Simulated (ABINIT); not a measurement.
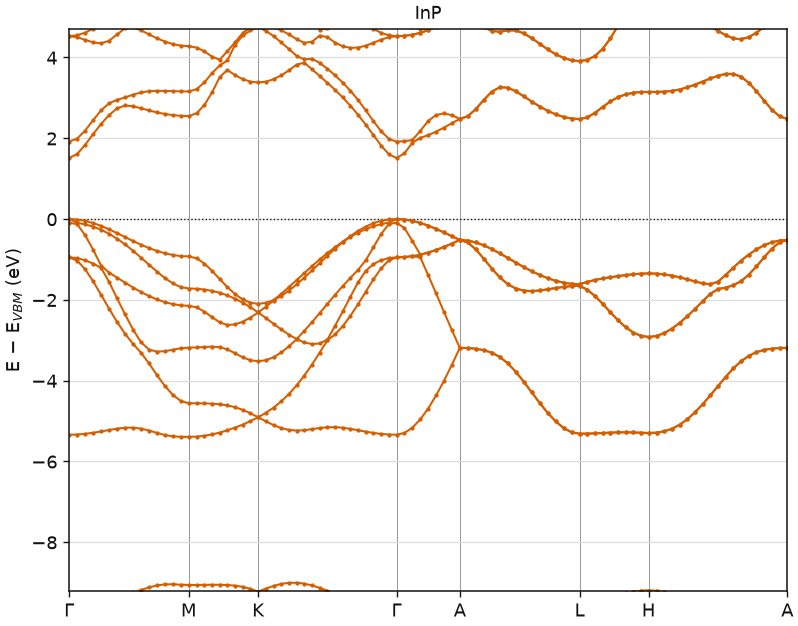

Band structure. Energies are counted from the top of the valence band. The path runs straight from each named point to the next.

Calculation on wurtzite InP, space group P6_3mc (No. 186), 4 atoms in the cell; a = 4.168 Å, c = 6.840 Å (hexagonal axes).

Method: TB-mBJ, JTH PAW LDA v2.0, no spin polarisation, no spin-orbit coupling, 5×5×3 k mesh, 707 eV cutoff, Fermi-Dirac smearing of 0.05 eV (ABINIT 10.8.3 (patched build)).

> Read off the fundamental gap and say whether it is direct.

The bands leave a gap. The gap along this path is 1.51 eV and direct: both edges lie at Γ.

> How many bands meet at the valence-band top?

Two bands meet at the valence-band top at Γ: it is doubly degenerate (spin aside). The next level lies only 0.09 eV lower.

The constant c of TB-mBJ comes from the pseudo density here, which moves gaps by up to 0.3 eV between sets of potentials. The PAW data sets were made with another functional. Spin-orbit coupling is left out, which matters for In. The usual form of InP is zincblende.

Time and hardware: the TB-mBJ band structure behind this (4 atoms in its input) took 14 min of wall time on one thread of AMD EPYC 7R43 (Zen 3). Launch command: `abinit run.abi > log 2>&1`. The host was shared, so the time is rough.
